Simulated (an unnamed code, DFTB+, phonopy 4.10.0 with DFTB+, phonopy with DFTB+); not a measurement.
# CaPb3 (Pm-3m): a ladder of cost for phonons, part 2 of 3

Wanted: phonons of CaPb3 (Pm-3m) from tight binding beside DFT, with their cost.

unnamed code; DFT PBEsol, scalar-relativistic, plane waves, PAW (first level; the others are named where they enter).

So far. Step 2 (A first look): No gap opens on this mesh, so smearing is kept; the start stands at -0.11 GPa. Step 4 (Tight relaxation): The pressure is down to 0.004 GPa, small enough for phonons.

The database entry behind the starting cell is an old determination (1935), so it need not match the best structure at ambient conditions.

### 5. Linear response in the unnamed code

Linear response needs no supercell and no finite shift, so it serves as the reference.

input.yaml

```yaml
crystal:
  lattice:
    - [4.8646321364, 0.0, 0.0]
    - [0.0, 4.8646321364, 0.0]
    - [0.0, 0.0, 4.8646321364]
  atoms:
    - { symbol: Ca, position: [0.0, 0.0, 0.0] }
    - { symbol: Pb, position: [0.0, 0.5, 0.5] }
    - { symbol: Pb, position: [0.5, 0.0, 0.5] }
    - { symbol: Pb, position: [0.5, 0.5, 0.0] }
kpoints:
  mp_grid: { grid: [8, 8, 8] }
hamiltonian:
  xc: pbesol
scf:
  occupations: { method: methfessel_paxton, width: 0.15 }
output:
  eigenvalues: true
phonons:
  method: dfpt
  qmesh: [2, 2, 2]
  temperatures: { t_max: 1000, t_step: 50 }
  qpath:
    path:
      - [[0.0, 0.0, 0.0], [0.0, 0.5, 0.0], [0.5, 0.5, 0.0], [0.0, 0.0, 0.0], [0.5, 0.5, 0.5], [0.0, 0.5, 0.0]]
      - [[0.5, 0.5, 0.5], [0.5, 0.5, 0.0]]
    npoints: 12
```

The run is started by

```
$ dft run input.yaml --threads 2 --pin off --max-ram 5120MiB --backend cpu --events-out ev --progress --plain --runs-dir out
```

Numbers of over 12 decimals in the logs are rounded to 6 here.

The program printed:

```text
[...]
Crystal: 4 atoms, lattice volume = 115.120 Å³
Basis set: ecut = 420 eV, 2301 PW (Γ), exchange–correlation on 72×72×72 points (8 copies of the dense FFT grid, shifted against one another)
Bands: 32, of which v1, the nominal top of the filled ones, is band 26 counted from 1 (25 counted from 0)
Symmetry: 48 space group operations
k-points: 35 of 512
[...]
SCF iter   1: F=—  HF=-37060.016274 eV  |F-HF|=—  |Δ(HF+E_count)|=         —  Δρ=3.06e-3  dr2=2.00e-2  ethr=1.77e-3  ⟨swp⟩=9.7  Hψ=6050  notcnv=0
[...]
SCF iter  10: F=-37060.010223 eV  HF=-37060.010223 eV  |F-HF|=7.28e-12  |Δ(HF+E_count)|=  2.18e-11  S|Δr|=    0.00e0  Δρ=3.78e-8  dr2=1.19e-12  ethr=1.00e-12  ⟨swp⟩=10.9  Hψ=6124  notcnv=0
SCF 1 converged in 10 iterations: F = -37060.010223 eV  dr2 = 1.19e-12
[...]
SCF iter   3: F=-37060.010223 eV  HF=-37060.010223 eV  |F-HF|=7.28e-12  |Δ(HF+E_count)|=  7.28e-12  S|Δr|=    0.00e0  Δρ=4.20e-8  dr2=2.46e-12  ethr=1.00e-12  ⟨swp⟩=1.0  Hψ=2380  notcnv=0
SCF 2 converged in 3 iterations: F = -37060.010223 eV  dr2 = 2.46e-12
phonons: the bands overlap, so this run is a metal and interpolates without the dipole-dipole term. If the crystal is really an insulator or semiconductor, its LO-TO splitting is missing
NSCF: frozen V_eff on 35 k-points
[...]
DFPT response loops at q = (0, 0, 0) (fractional): preconditioner auto → Kerker (q_TF=auto, 2.390 Å⁻¹) (partly filled bands, converged f_vac=0.000); β = 1.00, the filter's whole step (`scf.mixing.beta` (0.50) is not read by the response loops under this deck's `scf.mixing.preconditioner`; to damp them name `kerker` or `kerker_dos`, under which they read `scf.mixing.beta`, and type it under 1.00, their step now; both keys bind the ground state too); Broyden in place of MSR1
[...]
SCF converged after 10 iterations
[...]
Free energy (F): -37060.010223 eV
[...]
Internal energy: -37060.010126 eV  (E = F + TS)
E sigma→0 (E₀):  -37060.010198 eV
Entropy (-TS):   -0.000097 eV (-0.024 meV/atom)
Fermi energy:    10.644431 eV
[...]
--- Band table (eV; the first three rows and the last of 35) ---
  k-point 0: bands = [... 22 lower, 7.9706, 7.9706, 7.9706, 12.4667, 12.8199, 12.8199, 12.8199, 13.1277, ... 2 higher]
  k-point 1: bands = [... 22 lower, 8.0571, 8.0571, 8.2879, 11.7315, 12.2160, 12.2160, 12.7768, 13.1676, ... 2 higher]
  k-point 2: bands = [... 22 lower, 8.2944, 8.2944, 8.9614, 10.7345, 11.5182, 11.5182, 12.9146, 13.3382, ... 2 higher]
  k-point 34: bands = [... 22 lower, 6.2054, 7.3500, 7.3500, 7.3500, 11.9512, 14.0377, 14.0377, 14.2730, ... 2 higher]
--- Phonons (Γ-DFPT): 3 representative perturbations + reference (Σ response iterations 9) ---
  ASR residual: 7.295e-5 → 0.000e0 eV/Å²; symmetrization residual: 1.062e-5 eV/Å²
  ASR residual per site (eV/Å²): 7.06e-5 7.29e-5 7.29e-5 7.29e-5
  Γ frequencies (cm⁻¹): 0.00 0.00 0.00 24.82 24.82 24.82 55.11 55.11 55.11 153.09 153.09 153.09
--- Phonons (arbitrary-q DFPT): 4 irreducible q on the 2×2×2 mesh ---
  q = [0.0000, 0.0000, 0.0000] (star 1, of the zone-centre solve; hermiticity 7.00e-6, symmetrization 4.88e-12): -0.00 0.00 0.00 24.82 24.82 24.82 55.11 55.11 55.11 153.09 153.09 153.09
  q = [0.0000, 0.0000, -0.5000] (star 3, 7 solved perturbations in 775 linear systems a pass and spin channel, the states on 125 of 512 k-point pairs; hermiticity 7.28e-6, symmetrization 9.66e-12): 43.92 43.92 50.66 50.66 70.00 70.88 70.92 70.92 72.27 118.80 141.70 141.70
[...]
sum rule: each row above includes the acoustic sum rule's correction from the zone centre's row sums; it moved no ω² by more than (0.69 cm⁻¹)²
  mesh force constants: q→R imaginary residual 1.81e-17; ASR residual 7.295e-5 → 0.000e0 eV/Å²; symmetrization residual 1.776e-15 eV/Å²
  interpolated dispersion: 74 rows × 12 modes
  density of states and harmonic sums: on the 14×14×14 q-mesh, interpolated from the force constants of a 2×2×2 supercell (no non-analytic term)
  largest difference from the sums on the solved wave vectors: F 9.43e-2 eV, S 1.27e-4 and C_V 3.22e-5 eV/K
  zero-point energy: 0.057645 eV/cell   skipped modes (ω ≤ 0): 3   left out of the sums: 9.11e-5 of the cell's modes: C_V's classical limit lies that fraction below 3 k_B per atom; for a crystal, a wire or a layer, F and S can be off by more, and a phonons.interpolated_qmesh denser along its periods is the remedy for the sampling
```

The job ended after 6.7 min (2 threads of AMD EPYC 7R43, shared host; peak memory 1.5 GiB).

Worked out from the results:

```yaml
sum_rule_residual_before_enforcement: 7.29e-5 eV/Å²
lowest_frequency_on_the_path: 0 cm⁻¹
share_of_modes_beyond_3i_cm_minus1_on_the_dense_interpolated_mesh: 0
mean_frequency: 77.5 cm⁻¹
debye_temperature_second_moment: 161 K
logarithmic_mean_frequency: 69.3 cm⁻¹
highest_optical_zone_centre_mode_no_lo_to_term: 153.1 cm⁻¹
lowest_optical_zone_centre_mode: 24.82 cm⁻¹
lowest_mode_on_the_q_mesh_acoustic_ones_at_the_zone_centre_apart: 24.82 cm⁻¹
zero_point_energy_per_atom: 14.41 meV
heat_capacity_at_300_k: 24.59 J/(mol atoms K)
vibrational_entropy_at_300_k: 52.61 J/(mol atoms K)
```

Frequencies (cm⁻¹) at each irreducible wavevector; negative means imaginary. Frequencies by wavevector:

| q (fractions) | star | mode 1 | mode 2 | mode 3 | mode 4 | mode 10 | mode 11 | mode 12 |
| --- | --- | --- | --- | --- | --- | --- | --- | --- |
| 0 0 0 | 1 | 0 | 0 | 0 | 24.82 | 153.1 | 153.1 | 153.1 |
| 0 0 -0.5 | 3 | 43.92 | 43.92 | 50.66 | 50.66 | 118.8 | 141.7 | 141.7 |
| 0 -0.5 -0.5 | 3 | 43.6 | 47.92 | 54.42 | 54.42 | 130.4 | 142.1 | 142.1 |
| -0.5 -0.5 -0.5 | 1 | 36.98 | 36.98 | 44.62 | 44.62 | 155 | 155 | 155 |

No LO-TO term; unit eigenvectors of the mass-weighted matrix. Modes at Γ, with each element's share of the kinetic energy:

| mode | frequency (cm⁻¹) | symmetry | Ca % | Pb % |
| --- | --- | --- | --- | --- |
| 1 | 0.0 | T1u | 6 | 94 |
| 2 | 0.0 | T1u | 6 | 94 |
| 3 | 0.0 | T1u | 6 | 94 |
| 4 | 24.8 | T1u | 6 | 94 |
| 5 | 24.8 | T1u | 6 | 94 |
| 6 | 24.8 | T1u | 6 | 94 |
| 7 | 55.1 | T2u | 0 | 100 |
| 8 | 55.1 | T2u | 0 | 100 |
| 9 | 55.1 | T2u | 0 | 100 |
| 10 | 153.1 | T1u | 88 | 12 |
| 11 | 153.1 | T1u | 88 | 12 |
| 12 | 153.1 | T1u | 88 | 12 |

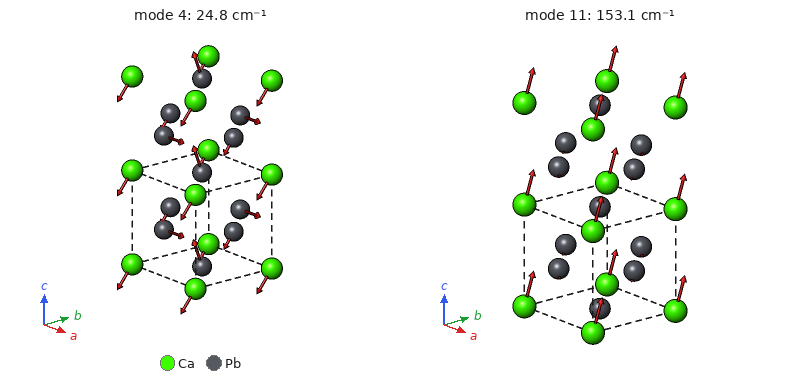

Displacement patterns of modes 4 and 11 at Γ; arrows are exaggerated. 1×1×2 cells are drawn. Some periodic images of atoms are drawn too.

The lowest mode on the 2×2×2 mesh, acoustic ones at Γ apart, lies at 25 cm⁻¹.

### 6. The level's own cell, DFTB+ GFN1-xTB

A level has its own equilibrium cell, which is sought here. Extended tight binding keeps a minimal basis and fitted matrix elements, to save cost against DFT; its parameters were fitted to molecules.

This step: GFN1-xTB tight binding, periodic (DFTB+ 25.1).

relax.py

```python
import os
import numpy as np
from ase.io import read, write
from ase.units import Rydberg
from ase.calculators.dftb import Dftb
from ase.constraints import FixSymmetry
from ase.optimize import BFGS
from ase.filters import FrechetCellFilter

def calculator(label):
    return Dftb(label=label, directory=label, kpts={'size': (8, 8, 8), 'gamma': True}, Hamiltonian_='xTB', Hamiltonian_Method='GFN1-xTB', Hamiltonian_SCCTolerance=1e-8, Hamiltonian_MaxSCCIterations=200, Hamiltonian_Filling='Fermi { Temperature [K] = 1160 }', Hamiltonian_Mixer='Broyden { MixingParameter = 0.1 }')

atoms = read('POSCAR')
atoms.set_constraint(FixSymmetry(atoms))
atoms.calc = calculator('relax')
opt = BFGS(FrechetCellFilter(atoms), trajectory='relax.traj')
if not opt.run(fmax=0.002, steps=60):
    raise RuntimeError('relaxation not converged')
print('cell', atoms.cell.cellpar().round(4), 'volume per atom', round(atoms.get_volume() / len(atoms), 4))
atoms.set_constraint()
if not os.environ.get('OMPI_COMM_WORLD_RANK', '0').strip('0'):
    write('POSCAR_relaxed', atoms, format='vasp', direct=True, parallel=False)
```

POSCAR

```
Ca Pb
 1.0000000000000000
     4.8646321364000000    0.0000000000000000    0.0000000000000000
     0.0000000000000000    4.8646321364000000    0.0000000000000000
     0.0000000000000000    0.0000000000000000    4.8646321364000000
 Ca  Pb 
   1   3
Direct
  0.0000000000000000  0.0000000000000000  0.0000000000000000
  0.0000000000000000  0.5000000000000000  0.5000000000000000
  0.5000000000000000  0.0000000000000000  0.5000000000000000
  0.5000000000000000  0.5000000000000000  0.0000000000000000
```

The run is started by

```
$ OMP_NUM_THREADS=2 python relax.py
```

The program printed:

```text
[clock times left out]
Step          Energy          fmax
BFGS:    0     -153.013900        0.951086
BFGS:    1     -153.050377        0.802270
BFGS:    2     -153.133982        0.043519
BFGS:    3     -153.134132        0.009192
BFGS:    4     -153.134105        0.000255
cell [ 4.7659  4.7659  4.7659 90.     90.     90.    ] volume per atom 27.0622
```

Relaxation path:

| step | energy less that of the first step (eV) | volume (Å³) |
| --- | --- | --- |
| 1 | 0.0000 | 115.12 |
| 2 | -0.0365 | 113.95 |
| 3 | -0.1201 | 107.86 |
| 4 | -0.1202 | 108.17 |
| 5 | -0.1202 | 108.25 |

| conventional cell, symmetrised | before | after | change |
| --- | --- | --- | --- |
| a (Å) | 4.865 | 4.766 | -2.0 % |
| b (Å) | 4.865 | 4.766 | -2.0 % |
| c (Å) | 4.865 | 4.766 | -2.0 % |
| volume (Å³/atom) | 28.78 | 27.06 | -6.0 % |

The relaxed structure:

```xyz
4
Lattice="4.7659 0.0000 0.0000 0.0000 4.7659 0.0000 0.0000 0.0000 4.7659" Properties=species:S:1:pos:R:3 pbc="T T T"
Ca    0.0000    0.0000    0.0000
Pb    0.0000    2.3829    2.3829
Pb    2.3829    0.0000    2.3829
Pb    2.3829    2.3829    0.0000
```

Worked out from the results:

- volume per atom: 27.06 Å³

Its volume is 6.0 % below that of the first level.

### 7. Forces on displaced supercells, DFTB+ GFN1-xTB (own cell)

Moving one atom of a 2×2×2 supercell by 0.03 Å and reading all forces gives a row of force constants; symmetry keeps the number of cells small.

forces.py

```python
import os
import numpy as np
from ase.io import read, write
from ase.units import Rydberg
from ase.calculators.dftb import Dftb
from glob import glob

def calculator(label):
    return Dftb(label=label, directory=label, kpts={'size': (4, 4, 4), 'gamma': True}, Hamiltonian_='xTB', Hamiltonian_Method='GFN1-xTB', Hamiltonian_SCCTolerance=1e-8, Hamiltonian_MaxSCCIterations=200, Hamiltonian_Filling='Fermi { Temperature [K] = 1160 }', Hamiltonian_Mixer='Broyden { MixingParameter = 0.1 }')

forces = []
for name in sorted(glob('POSCAR-*')):
    atoms = read(name, format='vasp')
    atoms.calc = calculator(name.replace('POSCAR', 'disp'))
    forces.append(atoms.get_forces())
    print(name, 'energy', round(atoms.get_potential_energy(), 6), 'eV  largest force', round(float(abs(forces[-1]).max()), 5), 'eV/A', flush=True)
np.save('forces.npy', np.array(forces))
```

POSCAR

```
Ca Pb
 1.0000000000000000
     4.7658551999999981    0.0000000000000000    0.0000000000000000
     0.0000000000000000    4.7658551999999981    0.0000000000000000
     0.0000000000000000    0.0000000000000000    4.7658551999999981
 Ca  Pb 
   1   3
Direct
  0.0000000000000000  0.0000000000000000  0.0000000000000000
  0.0000000000000000  0.5000000000000000  0.5000000000000000
  0.5000000000000000  0.0000000000000000  0.5000000000000000
  0.5000000000000000  0.5000000000000000  0.0000000000000000
```

displace.py

```python
import phonopy
from phonopy.interface.calculator import read_crystal_structure, write_supercells_with_displacements
cell, info = read_crystal_structure('POSCAR', interface_mode='vasp')
ph = phonopy.Phonopy(cell, supercell_matrix=[2, 2, 2], primitive_matrix='P')
ph.generate_displacements(distance=0.03)
write_supercells_with_displacements('vasp', ph.supercell, ph.supercells_with_displacements)
ph.save('phonopy_disp.yaml')
print(len(ph.supercells_with_displacements), 'displaced supercells of', len(ph.supercell), 'atoms')
```

The run is started by

```
$ python displace.py
$ OMP_NUM_THREADS=2 python forces.py
```

The program printed:

```text
POSCAR-001 energy -1225.070813 eV  largest force 0.14343 eV/A
POSCAR-002 energy -1225.071051 eV  largest force 0.08701 eV/A
```

The largest force components lie between 0.087 and 0.14 eV/Å.

### 8. From forces to phonons, DFTB+ GFN1-xTB (own cell)

Forces over shifts give the constants, symmetry fills in the rest, and the drift of the forces is removed so that the acoustic modes vanish at Γ. Only wavevectors that fit the supercell are exact.

phonons.py

```python
import numpy as np
import phonopy

ph = phonopy.load('phonopy_disp.yaml', produce_fc=False, is_nac=False)
f = np.load('forces.npy')
ph.forces = f - f.mean(axis=1, keepdims=True)
ph.produce_force_constants()
ph.symmetrize_force_constants()
ph.run_mesh([2, 2, 2], is_gamma_center=True)
m = ph.get_mesh_dict()
for q, w, x in zip(m['qpoints'], m['weights'], m['frequencies']):
    print('q', np.round(q, 4), 'weight', w, 'THz', np.round(x, 3))
ph.run_mesh([15, 15, 15], is_gamma_center=True)
ph.run_thermal_properties(temperatures=[100, 300], cutoff_frequency=0.05)
for t, F, S, C in zip(*ph.thermal_properties.thermal_properties):
    print(f'T {t:.0f} K  F {F:.3f} kJ/mol  S {S:.3f} J/K/mol  Cv {C:.3f} J/K/mol')
```

The run is started by

```
$ python phonons.py
```

The program printed:

```text
<dir> DeprecationWarning: get_mesh_dict() is deprecated. Use the mesh property to access the Mesh result object; its qpoints, weights, frequencies, eigenvectors, and group_velocities attributes replace the dict keys.
  m = ph.get_mesh_dict()
q [0. 0. 0.] weight 1 THz [-0.85  -0.85  -0.85  -0.    -0.     0.     1.755  1.755  1.755  4.675
  4.675  4.675]
q [-0.5  0.   0. ] weight 3 THz [1.408 1.408 1.833 1.833 2.345 2.49  2.49  2.543 2.544 4.48  4.48  6.341]
q [-0.5 -0.5  0. ] weight 3 THz [1.45  1.72  2.238 2.238 2.402 2.402 2.45  2.732 2.856 4.471 6.343 6.343]
q [-0.5 -0.5 -0.5] weight 1 THz [1.382 1.382 1.382 1.593 1.593 2.296 2.296 2.296 2.484 6.439 6.439 6.439]
T 100 K  F 2.988 kJ/mol  S 88.882 J/K/mol  Cv 83.278 J/K/mol
T 300 K  F -26.512 kJ/mol  S 190.275 J/K/mol  Cv 97.376 J/K/mol
```

Numbers from this step:

* share of modes beyond 3i cm⁻¹ on the dense interpolated mesh: 0.0017
* lowest frequency on the path: -28.34 cm⁻¹
* highest optical zone-centre mode (no LO-TO term): 155.9 cm⁻¹
* lowest optical zone-centre mode: -28.34 cm⁻¹
* lowest mode on the q mesh (acoustic ones at the zone centre apart): -28.34 cm⁻¹

No LO-TO term; unit eigenvectors of the mass-weighted matrix. Modes at Γ, with each element's share of the kinetic energy (negative means imaginary):

| mode | frequency (cm⁻¹) | symmetry | Ca % | Pb % |
| --- | --- | --- | --- | --- |
| 1 | -28.3 | T1u | 10 | 90 |
| 2 | -28.3 | T1u | 10 | 90 |
| 3 | -28.3 | T1u | 10 | 90 |
| 4 | 0.0 | T1u | 6 | 94 |
| 5 | 0.0 | T1u | 6 | 94 |
| 6 | 0.0 | T1u | 6 | 94 |
| 7 | 58.5 | T2u | 0 | 100 |
| 8 | 58.5 | T2u | 0 | 100 |
| 9 | 58.5 | T2u | 0 | 100 |
| 10 | 155.9 | T1u | 84 | 16 |
| 11 | 155.9 | T1u | 84 | 16 |
| 12 | 155.9 | T1u | 84 | 16 |

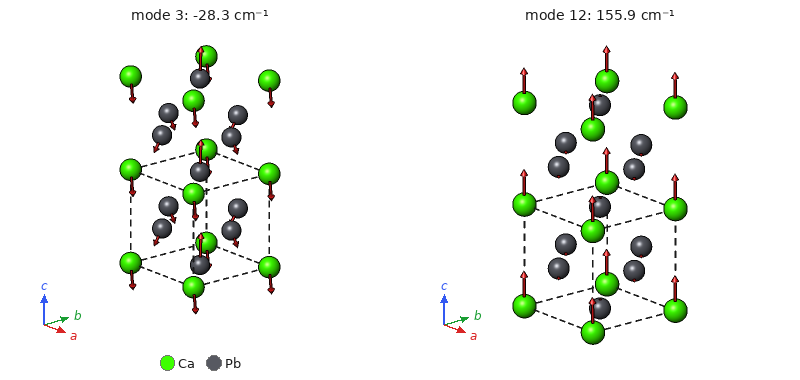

Displacement patterns of modes 3 and 12 at Γ; arrows are exaggerated. 1×1×2 cells are drawn. Some periodic images of atoms are drawn too.

Frequencies (cm⁻¹) at each irreducible wavevector; negative means imaginary. Frequencies by wavevector:

| q (fractions) | star | mode 1 | mode 2 | mode 3 | mode 4 | mode 10 | mode 11 | mode 12 |
| --- | --- | --- | --- | --- | --- | --- | --- | --- |
| 0 0 0 | 1 | -28.34 | -28.34 | -28.34 | 0 | 155.9 | 155.9 | 155.9 |
| -0.5 0 0 | 3 | 46.96 | 46.96 | 61.14 | 61.14 | 149.4 | 149.4 | 211.5 |
| -0.5 -0.5 0 | 3 | 48.38 | 57.37 | 74.65 | 74.65 | 149.1 | 211.6 | 211.6 |
| -0.5 -0.5 -0.5 | 1 | 46.11 | 46.11 | 46.11 | 53.13 | 214.8 | 214.8 | 214.8 |

Phonopy, no LO-TO term. The phonon branches at the labelled points (cm⁻¹):

| point | branch 1 | branch 2 | branch 3 | branch 4 | branch 9 | branch 10 | branch 11 | branch 12 |
| --- | --- | --- | --- | --- | --- | --- | --- | --- |
| Γ | -28 | -28 | -28 | 0 | 58 | 156 | 156 | 156 |
| X | 47 | 47 | 61 | 61 | 85 | 149 | 149 | 212 |
| M | 48 | 57 | 75 | 75 | 95 | 149 | 212 | 212 |
| Γ | -28 | -28 | -28 | 0 | 58 | 156 | 156 | 156 |
| R | 46 | 46 | 46 | 53 | 83 | 215 | 215 | 215 |
| X | 47 | 47 | 61 | 61 | 85 | 149 | 149 | 212 |
| jump to R | 46 | 46 | 46 | 53 | 83 | 215 | 215 | 215 |
| M | 48 | 57 | 75 | 75 | 95 | 149 | 212 | 212 |

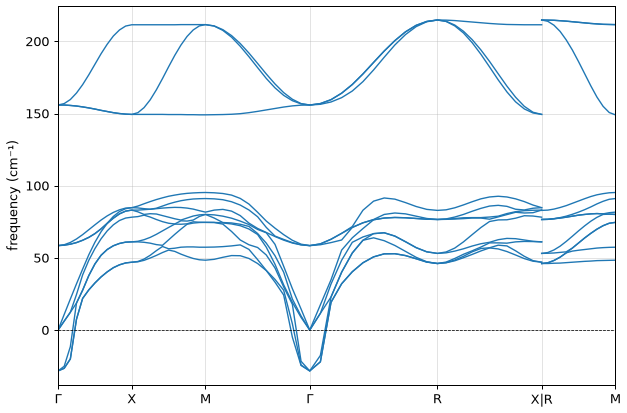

Phonon branches along the path.

(Continued in part 3 of 3.)

[Host names and launcher messages were left out of these logs when they were recorded.]

[Logs are printed without paths, hosts, clocks, repeated set-up lines and the standing remarks that a program may print on its own settings, such as how far it seeks lower states.]

[Hosts, paths, dates, database ids (printed as entryN), source tags and the programs' standing remarks are cut or masked in the printed files.]
